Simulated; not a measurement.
# C₂H₅Ga: a spread of methods and bases

Aim: run C₂H₅Ga under a spread of inputs, and see what each costs and gives.

The runs use an electronic-structure code, Gaussian basis; the settings change from run to run.

## 1. The geometry

The geometry comes from an earlier relaxation with PBE0-D4 in a triple-zeta def2 set; it is a stationary point, not always the lowest conformer.

SMILES `[CH2]1[CH2][GaH]1`, 8 atoms, charge 0, spin multiplicity 1.

Atoms are counted from 1 here; the program's logs count them from 0.

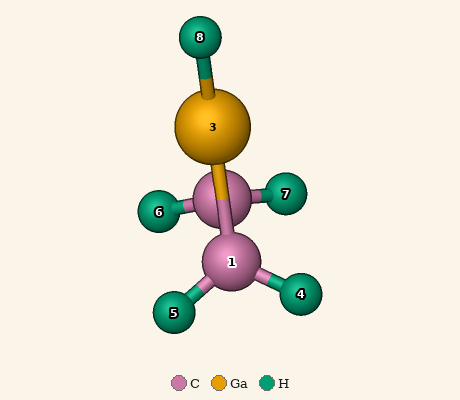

The geometry (carbon pink, gallium amber, hydrogen teal); atoms are numbered from 1 in the order of the file.

## 2. PBE/cc-pVTZ-DK

This run has multiplicity 3, atoms shaken by 0.08 Å, the search for lower states set to full.

Input file in.yaml:

```yaml
crystal:
  periodic: [false, false, false]
  atoms:
    - {symbol: C, position_ang: [-0.855443, 0.030140, -0.367787]}
    - {symbol: C, position_ang: [0.650168, 0.627113, -0.048416]}
    - {symbol: Ga, position_ang: [0.314063, -1.109708, 0.777716]}
    - {symbol: H, position_ang: [-0.904535, -0.207612, -1.507047]}
    - {symbol: H, position_ang: [-1.507461, 0.590338, 0.059911]}
    - {symbol: H, position_ang: [0.839812, 1.318664, 0.625750]}
    - {symbol: H, position_ang: [1.384779, 0.859971, -0.808824]}
    - {symbol: H, position_ang: [0.522147, -2.508610, 1.364635]}
basis:
  gaussian: {orbitals: cc-pVTZ-DK}
magnetization: {spin_polarized: true, initial_magnetization: 2}
hamiltonian: {xc: {name: PBE}}
scf: {lower_state_search: full}
```

Command:

```sh
$ dft run in.yaml --threads 2 --pin off --events-out ev --progress --plain --max-ram 4352MiB
```

Standard output:

```text
Functional definition: PBE
  name "PBE"
  cite "Perdew, Burke & Ernzerhof, Phys. Rev. Lett. 77, 3865 (1996) doi:10.1103/PhysRevLett.77.3865"
  parent pbe
  parameter kappa = 0.804
  parameter beta = 0.06672455060314922
  exchange = pbe_x(kappa = kappa, mu = beta*pi^2/3)
  correlation = pbe_c(beta = beta)
1000 factors; their error is unknown
mean field evaluation 1: about -55024.5193 eV, gradient 5.2e1 eV
mean field evaluation 2: about -54978.9070 eV, gradient 9.6e1 eV
mean field evaluation 4: about -55036.6657 eV, gradient 7.3e0 eV
mean field evaluation 8: about -55037.0634 eV, gradient 1.1e-1 eV
mean field evaluation 16: about -55037.0474 eV, gradient 6.5e-4 eV
mean field evaluation 32: about -55023.0042 eV, gradient 4.1e1 eV
mean field evaluation 64: about -54901.8988 eV, gradient 1.7e2 eV
mean field evaluation 96: about -55036.9757 eV, gradient 4.0e0 eV
mean field evaluation 128: about -55037.0474 eV, gradient 9.0e-4 eV
mean field evaluation 160: about -55036.9496 eV, gradient 4.6e0 eV
mean field evaluation 192: about -55037.0474 eV, gradient 8.8e-4 eV
mean field evaluation 224: about -55037.0048 eV, gradient 3.4e0 eV
mean field -55037.04737219 eV, -2022.5741854775 hartree, gradient 2.5e-5 eV, S^2 2.004782; 11 other end points of the search recorded, 0 dependent functions left out
reference -55037.04741717 eV, -2022.5741871304 hartree; 25, 23 occupied and 148, 150 virtual orbitals, 1000 factors
Total energy: -55037.04741717 eV, -2022.5741871304 hartree
Relativity: scalar
```

Run time: 14 s. Hardware: 2 threads of AMD EPYC 9B14, shared host; peak memory 0.46 GiB.

⟨S²⟩ 2.005.

## 3. r2SCANh/def2-SVPD

This run has D3(BJ) dispersion, the search for lower states set to full.

Input file in.yaml:

```yaml
crystal:
  periodic: [false, false, false]
  atoms:
    - {symbol: C, position_ang: [-0.774806, 0.112522, -0.420854]}
    - {symbol: C, position_ang: [0.639056, 0.633221, -0.016639]}
    - {symbol: Ga, position_ang: [0.251242, -1.153751, 0.631705]}
    - {symbol: H, position_ang: [-0.933098, -0.063384, -1.482110]}
    - {symbol: H, position_ang: [-1.620963, 0.634082, 0.019750]}
    - {symbol: H, position_ang: [0.658862, 1.471245, 0.675894]}
    - {symbol: H, position_ang: [1.345375, 0.780986, -0.829905]}
    - {symbol: H, position_ang: [0.526432, -2.472020, 1.366259]}
basis:
  gaussian: {orbitals: def2-SVPD}
hamiltonian: {xc: {name: r2SCANh}, dispersion: d3bj}
scf: {lower_state_search: full}
output: {forces: true}
```

Launched as before.

Standard output:

```text
Warning: the engine holds no damping parameters fitted to this dispersion correction and functional, so the run takes those fitted to r2scanh beside the three-body term, which d3bj leaves out (hamiltonian.dispersion, under Limitations)
Functional definition: r2SCANh
  name "r2SCANh"
  cite "Bursch, Neugebauer, Ehlert & Grimme, J. Chem. Phys. 156, 134105 (2022) doi:10.1063/5.0086040"
  cite "Furness, Kaplan, Ning, Perdew & Sun, J. Phys. Chem. Lett. 11, 8208 (2020) doi:10.1021/acs.jpclett.0c02405"
  cite "Furness, Kaplan, Ning, Perdew & Sun, J. Phys. Chem. Lett. 11, 9248 (2020) doi:10.1021/acs.jpclett.0c03077"
  parent r2scan
  parameter a = 0.1
  parameter k0 = 0.174
  parameter k1 = 0.065
  parameter a1 = 4.9479
  exchange = (1 - a)*r2scan_x(k0 = k0, k1 = k1, a1 = a1) + a*exact_x
  correlation = r2scan_c
1160 factors; integrals over basis functions are off by at most 1.1e-3 eV
mean field evaluation 1: about -54510.9838 eV, gradient 6.4e1 eV
mean field evaluation 2: about -54510.9922 eV, gradient 6.4e1 eV
mean field evaluation 4: about -54520.0134 eV, gradient 1.7e1 eV
mean field evaluation 8: about -54521.2277 eV, gradient 6.1e-1 eV
mean field evaluation 16: about -54521.2292 eV, gradient 5.1e-5 eV
mean field -54521.22924440 eV, -2003.6182189153 hartree, gradient 5.1e-5 eV, S^2 0.000000; 1 other end points of the search recorded, 0 dependent functions left out
the calculation of the forces begins
reference -54521.22925602 eV, -2003.6182193424 hartree; 24, 24 occupied and 94, 94 virtual orbitals, 1160 factors
Total energy: -54521.26292276 eV, -2003.6194565720 hartree
Atom 0 at    -0.774806     0.112522    -0.420854 Å, force     0.208596    -0.121561     0.148795 eV/Å
Atom 1 at     0.639056     0.633221    -0.016639 Å, force    -0.132088    -0.244544     0.055858 eV/Å
Atom 2 at     0.251242    -1.153751     0.631705 Å, force     0.011399    -0.055834     0.031018 eV/Å
Atom 3 at    -0.933098    -0.063384    -1.482110 Å, force    -0.048283    -0.036874    -0.252242 eV/Å
Atom 4 at    -1.620963     0.634082     0.019750 Å, force    -0.206893     0.124108     0.096190 eV/Å
Atom 5 at     0.658862     1.471245     0.675894 Å, force     0.013263     0.204921     0.158427 eV/Å
Atom 6 at     1.345375     0.780986    -0.829905 Å, force     0.171805     0.043704    -0.189960 eV/Å
Atom 7 at     0.526432    -2.472020     1.366259 Å, force    -0.017799     0.086080    -0.048085 eV/Å
Dipole moment:     0.023066    -0.110075     0.061321 e Å
```

Run time: 3.7 s. Hardware: 2 threads of AMD EPYC 9B14, shared host; peak memory 0.36 GiB.

Largest force 0.284 eV/Å, dipole 0.62 D.

## 4. r2SCAN0/6-31G

This run has charge +1, multiplicity 2, D4 dispersion.

Changes to in.yaml since step 3:

```diff
@@ -12,5 +12,6 @@
 basis:
-  gaussian: {orbitals: def2-SVPD}
-hamiltonian: {xc: {name: r2SCANh}, dispersion: d3bj}
-scf: {lower_state_search: full}
+  gaussian: {orbitals: 6-31G}
+total_charge: 1
+magnetization: {spin_polarized: true, initial_magnetization: 1}
+hamiltonian: {xc: {name: r2SCAN0}, dispersion: d4}
 output: {forces: true}
```

Launched as before.

Standard output:

```text
Functional definition: r2SCAN0
  name "r2SCAN0"
  cite "Bursch, Neugebauer, Ehlert & Grimme, J. Chem. Phys. 156, 134105 (2022) doi:10.1063/5.0086040"
  cite "Furness, Kaplan, Ning, Perdew & Sun, J. Phys. Chem. Lett. 11, 8208 (2020) doi:10.1021/acs.jpclett.0c02405"
  cite "Furness, Kaplan, Ning, Perdew & Sun, J. Phys. Chem. Lett. 11, 9248 (2020) doi:10.1021/acs.jpclett.0c03077"
  parent r2scan
  parameter a = 0.25
  parameter k0 = 0.174
  parameter k1 = 0.065
  parameter a1 = 4.9479
  exchange = (1 - a)*r2scan_x(k0 = k0, k1 = k1, a1 = a1) + a*exact_x
  correlation = r2scan_c
664 factors; integrals over basis functions are off by at most 5.6e-4 eV
mean field evaluation 1: about -54502.7093 eV, gradient 4.0e1 eV
mean field evaluation 2: about -54499.3147 eV, gradient 4.6e1 eV
mean field evaluation 4: about -54511.2209 eV, gradient 1.5e0 eV
mean field evaluation 8: about -54511.2859 eV, gradient 2.8e-2 eV
mean field evaluation 16: about -54511.2859 eV, gradient 9.5e-5 eV
mean field -54511.28590636 eV, -2003.2528079819 hartree, gradient 2.3e-5 eV, S^2 0.756272; 0 other end points of the search recorded, 0 dependent functions left out
the calculation of the forces begins
reference -54511.28591603 eV, -2003.2528083375 hartree; 24, 23 occupied and 33, 34 virtual orbitals, 664 factors
Total energy: -54511.31360741 eV, -2003.2538259771 hartree
Atom 0 at    -0.774806     0.112522    -0.420854 Å, force     1.564650     2.892391    -0.637308 eV/Å
Atom 1 at     0.639056     0.633221    -0.016639 Å, force    -2.466102     1.420353    -1.764452 eV/Å
Atom 2 at     0.251242    -1.153751     0.631705 Å, force     0.502430    -2.403440     1.339136 eV/Å
Atom 3 at    -0.933098    -0.063384    -1.482110 Å, force     0.196685    -0.638412     0.094249 eV/Å
Atom 4 at    -1.620963     0.634082     0.019750 Å, force     0.010127    -0.452835     0.511773 eV/Å
Atom 5 at     0.658862     1.471245     0.675894 Å, force     0.029326    -0.442805     0.507736 eV/Å
Atom 6 at     1.345375     0.780986    -0.829905 Å, force     0.218117    -0.640415     0.096725 eV/Å
Atom 7 at     0.526432    -2.472020     1.366259 Å, force    -0.055233     0.265163    -0.147859 eV/Å
Dipole moment:    -0.030142     0.144277    -0.080368 e Å
```

Wall time 2.4 s (2 threads of AMD EPYC 9B14, shared host).

Largest force 3.350 eV/Å, ⟨S²⟩ 0.756.

## 5. wB97/6-31G*

Changes to in.yaml since step 4:

```diff
@@ -12,6 +12,3 @@
 basis:
-  gaussian: {orbitals: 6-31G}
-total_charge: 1
-magnetization: {spin_polarized: true, initial_magnetization: 1}
-hamiltonian: {xc: {name: r2SCAN0}, dispersion: d4}
-output: {forces: true}
+  gaussian: {orbitals: "6-31G*"}
+hamiltonian: {xc: {name: wB97}}
```

The command is unchanged.

Standard output:

```text
Functional definition: wB97
  name "wB97"
  cite "Chai & Head-Gordon, J. Chem. Phys. 128, 084106 (2008) doi:10.1063/1.2834918"
  cite "Becke, J. Chem. Phys. 107, 8554 (1997) doi:10.1063/1.475007"
  parameter omega = 0.4/bohr
  parameter cx1 = 1.13116
  parameter cx2 = -2.74915
  parameter cx3 = 12.0900
  parameter cx4 = -5.71642
  parameter css1 = -2.55352
  parameter css2 = 11.8926
  parameter css3 = -26.9452
  parameter css4 = 17.0927
  parameter cos1 = 3.99051
  parameter cos2 = -17.0066
  parameter cos3 = 1.07292
  parameter cos4 = 8.88211
  # The coefficients of nought are those of the uniform gas.
  exchange = spin_sum(e_x_unif_sr(omega)*poly(b97_u_x, 1, cx1, cx2, cx3, cx4)) + exact_x_lr(omega)
  correlation = spin_sum(e_c_pw_same_spin*poly(b97_u_same, 1, css1, css2, css3, css4))
      + integral(e_c_pw_opposite_spin*poly(b97_u_opposite, 1, cos1, cos2, cos3, cos4))
946 factors; their error is unknown
282 factors; integrals over basis functions are off by at most 1.4e-5 eV
mean field evaluation 1: about -54523.4969 eV, gradient 4.0e1 eV
mean field evaluation 2: about -54524.3795 eV, gradient 4.0e1 eV
mean field evaluation 4: about -54527.4834 eV, gradient 2.3e0 eV
mean field evaluation 8: about -54527.4926 eV, gradient 8.0e-2 eV
mean field evaluation 16: about -54527.4448 eV, gradient 2.5e-5 eV
mean field -54527.44479710 eV, -2003.8466362639 hartree, gradient 2.5e-5 eV, S^2 0.000000; 0 other end points of the search recorded, 0 dependent functions left out
reference -54527.44478553 eV, -2003.8466358388 hartree; 24, 24 occupied and 51, 51 virtual orbitals, 946 factors
Total energy: -54527.44478553 eV, -2003.8466358388 hartree
```

Wall time 1.9 s (2 threads of AMD EPYC 9B14, shared host).

## 6. RPBE/aug-cc-pVTZ

Set apart from the defaults: charge -1, multiplicity 2, D4 dispersion, relativity set to scalar.

Changes to in.yaml since step 5:

```diff
@@ -12,3 +12,6 @@
 basis:
-  gaussian: {orbitals: "6-31G*"}
-hamiltonian: {xc: {name: wB97}}
+  gaussian: {orbitals: aug-cc-pVTZ}
+total_charge: -1
+magnetization: {spin_polarized: true, initial_magnetization: 1}
+hamiltonian: {xc: {name: RPBE}, dispersion: d4, pseudopotentials: {relativity: scalar}}
+output: {forces: true}
```

Same command.

Standard output:

```text
Functional definition: RPBE
  name "RPBE"
  cite "Hammer, Hansen & Nørskov, Phys. Rev. B 59, 7413 (1999) doi:10.1103/PhysRevB.59.7413"
  cite "Perdew, Burke & Ernzerhof, Phys. Rev. Lett. 77, 3865 (1996) doi:10.1103/PhysRevLett.77.3865"
  parameter kappa = 0.804
  parameter beta = 0.06672455060314922
  exchange = rpbe_x(kappa = kappa, mu = beta*pi^2/3)
  correlation = pbe_c(beta = beta)
1151 factors; their error is unknown
mean field evaluation 1: about -54933.7531 eV, gradient 4.3e1 eV
mean field evaluation 2: about -54843.9943 eV, gradient 1.0e2 eV
mean field evaluation 4: about -54942.0703 eV, gradient 8.1e0 eV
mean field evaluation 8: about -54942.3119 eV, gradient 1.1e-1 eV
mean field evaluation 16: about -54942.2828 eV, gradient 4.4e-3 eV
mean field evaluation 32: about -54941.5300 eV, gradient 3.2e0 eV
mean field evaluation 64: about -54941.7380 eV, gradient 2.7e-1 eV
mean field -54942.28279765 eV, -2019.0916515966 hartree, gradient 5.5e-6 eV, S^2 0.752585; 10 other end points of the search recorded, 0 dependent functions left out
the calculation of the forces begins
reference -54942.28285905 eV, -2019.0916538532 hartree; 25, 24 occupied and 241, 242 virtual orbitals, 1151 factors
Total energy: -54942.93889381 eV, -2019.1157626860 hartree
Relativity: scalar
Atom 0 at    -0.774806     0.112522    -0.420854 Å, force    -0.316535     0.009587    -0.150643 eV/Å
Atom 1 at     0.639056     0.633221    -0.016639 Å, force     0.267041     0.226600     0.020100 eV/Å
Atom 2 at     0.251242    -1.153751     0.631705 Å, force     0.357195    -1.709780     0.951642 eV/Å
Atom 3 at    -0.933098    -0.063384    -1.482110 Å, force     0.013959     0.023496    -0.263736 eV/Å
Atom 4 at    -1.620963     0.634082     0.019750 Å, force    -0.153934     0.193627     0.101229 eV/Å
Atom 5 at     0.658862     1.471245     0.675894 Å, force    -0.065707     0.224087     0.125656 eV/Å
Atom 6 at     1.345375     0.780986    -0.829905 Å, force     0.101694     0.056240    -0.240608 eV/Å
Atom 7 at     0.526432    -2.472020     1.366259 Å, force    -0.203713     0.976144    -0.543639 eV/Å
Dipole moment:    -0.106767     0.510068    -0.283476 e Å
```

It took 23 s on 2 threads of AMD EPYC 9B14, shared host; peak memory 1.1 GiB.

Largest force 1.989 eV/Å, ⟨S²⟩ 0.753.

## 7. SVWN5/STO-3G

Options: charge -1, multiplicity 2, density fitting with cc-pVTZ-jkfit, high accuracy, the search for lower states set to off.

Changes to in.yaml since step 6:

```diff
@@ -12,6 +12,8 @@
 basis:
-  gaussian: {orbitals: aug-cc-pVTZ}
+  gaussian: {orbitals: STO-3G, fitting: {mean_field: cc-pVTZ-jkfit}}
 total_charge: -1
 magnetization: {spin_polarized: true, initial_magnetization: 1}
-hamiltonian: {xc: {name: RPBE}, dispersion: d4, pseudopotentials: {relativity: scalar}}
+hamiltonian: {xc: {name: SVWN5}}
+accuracy: high
+scf: {lower_state_search: off}
 output: {forces: true}
```

The command is unchanged.

Standard output:

```text
Functional definition: SVWN5
  name "SVWN5"
  cite "Dirac, Proc. Camb. Phil. Soc. 26, 376 (1930) doi:10.1017/S0305004100016108"
  cite "Slater, Phys. Rev. 81, 385 (1951) doi:10.1103/PhysRev.81.385"
  cite "Vosko, Wilk & Nusair, Can. J. Phys. 58, 1200 (1980) doi:10.1139/p80-159"
  exchange = slater_x
  correlation = vwn5_c
these checks for a lower state are left out or cut short: stability, starts, cluster_reference, orbital_swaps, neighbouring_geometries, increment
515 factors; integrals over basis functions are off by at most 1.7e-2 eV
mean field evaluation 1: about -52597.6177 eV, gradient 2.5e2 eV
mean field evaluation 2: about -53540.3225 eV, gradient 6.4e1 eV
mean field evaluation 4: about -52259.2548 eV, gradient 3.1e2 eV
mean field evaluation 8: about -53576.1404 eV, gradient 9.4e1 eV
mean field evaluation 16: about -53780.9858 eV, gradient 4.8e-1 eV
mean field evaluation 32: about -53780.9924 eV, gradient 2.8e-2 eV
mean field -53780.99265068 eV, -1976.4150258463 hartree, gradient 2.1e-8 eV, S^2 0.752233; 0 other end points of the search recorded, 0 dependent functions left out
the calculation of the forces begins
reference -53780.99265287 eV, -1976.4150259269 hartree; 25, 24 occupied and 8, 9 virtual orbitals, 515 factors
Total energy: -53780.99265287 eV, -1976.4150259269 hartree
Atom 0 at    -0.774806     0.112522    -0.420854 Å, force     2.666859    -1.860079     2.075356 eV/Å
Atom 1 at     0.639056     0.633221    -0.016639 Å, force    -1.571629    -3.410482     0.882818 eV/Å
Atom 2 at     0.251242    -1.153751     0.631705 Å, force    -0.310050     1.431907    -0.759782 eV/Å
Atom 3 at    -0.933098    -0.063384    -1.482110 Å, force    -0.073085     0.051579    -0.480934 eV/Å
Atom 4 at    -1.620963     0.634082     0.019750 Å, force    -0.310477     0.327501     0.117504 eV/Å
Atom 5 at     0.658862     1.471245     0.675894 Å, force    -0.052893     0.423959     0.183555 eV/Å
Atom 6 at     1.345375     0.780986    -0.829905 Å, force     0.245026     0.160983    -0.393304 eV/Å
Atom 7 at     0.526432    -2.472020     1.366259 Å, force    -0.593751     2.874632    -1.625212 eV/Å
Dipole moment:    -0.043682     0.226294    -0.138889 e Å
Checks for a lower state left out: stability, starts, cluster_reference, orbital_swaps, neighbouring_geometries, increment
```

Wall time 1.4 s (2 threads of AMD EPYC 9B14, shared host).

Largest force 3.858 eV/Å, ⟨S²⟩ 0.752.

## 8. PBE0-DH/def2-mTZVP

Set apart from the defaults: atoms shaken by 0.15 Å, high accuracy.

Input file in.yaml:

```yaml
crystal:
  periodic: [false, false, false]
  atoms:
    - {symbol: C, position_ang: [-0.477366, 0.056323, -0.369667]}
    - {symbol: C, position_ang: [0.609177, 0.675809, -0.130493]}
    - {symbol: Ga, position_ang: [0.296088, -1.009701, 0.761456]}
    - {symbol: H, position_ang: [-1.284036, -0.069003, -1.611493]}
    - {symbol: H, position_ang: [-1.471465, 0.548910, 0.223380]}
    - {symbol: H, position_ang: [0.786540, 1.343278, 0.412637]}
    - {symbol: H, position_ang: [1.253229, 0.889274, -0.674168]}
    - {symbol: H, position_ang: [0.611972, -2.348718, 1.462467]}
basis:
  gaussian: {orbitals: def2-mTZVP}
hamiltonian: {xc: {name: PBE0-DH}}
accuracy: high
output: {forces: true}
```

The command is unchanged.

Standard output:

```text
Functional definition: PBE0-DH
  name "PBE0-DH"
  cite "Brémond & Adamo, J. Chem. Phys. 135, 024106 (2011) doi:10.1063/1.3604569"
  cite "Perdew, Burke & Ernzerhof, Phys. Rev. Lett. 77, 3865 (1996) doi:10.1103/PhysRevLett.77.3865"
  parameter a = 1/2
  parameter c = 1/8
  exchange = (1 - a)*pbe_x + a*exact_x
  correlation = (1 - c)*pbe_c + c*(mp2_os + mp2_ss)
1803 factors; integrals over basis functions are off by at most 4.7e-9 eV
mean field evaluation 1: about -54496.9529 eV, gradient 7.6e1 eV
mean field evaluation 2: about -54496.9528 eV, gradient 7.6e1 eV
mean field evaluation 4: about -54510.1582 eV, gradient 7.3e0 eV
mean field evaluation 8: about -54510.3624 eV, gradient 2.4e-1 eV
mean field evaluation 16: about -54510.3626 eV, gradient 2.1e-4 eV
mean field evaluation 32: about -54503.0299 eV, gradient 8.6e0 eV
mean field -54510.36261553 eV, -2003.2188776699 hartree, gradient 1.9e-8 eV, S^2 0.000000; 2 other end points of the search recorded, 0 dependent functions left out
11 core orbitals not correlated: weight in the atoms' cores, before any rotation towards them, 1.000 or more for the frozen orbitals, at most 0.000 for the correlated occupied ones
reference -54510.36261739 eV, -2003.2188777382 hartree; 13, 13 occupied and 65, 65 virtual orbitals, 1803 factors
second order -16.34396625 eV of doubles, -0.00000000 eV of singles
the calculation of the forces begins
Total energy: -54512.40561317 eV, -2003.2939564484 hartree
Atom 0 at    -0.477366     0.056323    -0.369667 Å, force   -17.710027    -1.659940    -6.109231 eV/Å
Atom 1 at     0.609177     0.675809    -0.130493 Å, force    -0.886032    -6.207918     2.987198 eV/Å
Atom 2 at     0.296088    -1.009701     0.761456 Å, force     2.323370    -3.976677     2.164931 eV/Å
Atom 3 at    -1.284036    -0.069003    -1.611493 Å, force     2.872261     0.426657     3.254432 eV/Å
Atom 4 at    -1.471465     0.548910     0.223380 Å, force     2.325166    -1.138255    -1.148840 eV/Å
Atom 5 at     0.786540     1.343278     0.412637 Å, force     0.449539    10.579869     9.073413 eV/Å
Atom 6 at     1.253229     0.889274    -0.674168 Å, force    10.720574     1.567072   -10.336228 eV/Å
Atom 7 at     0.611972    -2.348718     1.462467 Å, force    -0.094851     0.409192     0.114325 eV/Å
Dipole moment:     0.036446     0.008522     0.232280 e Å
```

It took 9.5 s on 2 threads of AMD EPYC 9B14, shared host; peak memory 0.35 GiB.

Largest force 18.808 eV/Å, dipole 1.13 D.

(Part 1 of 2 ends here.)
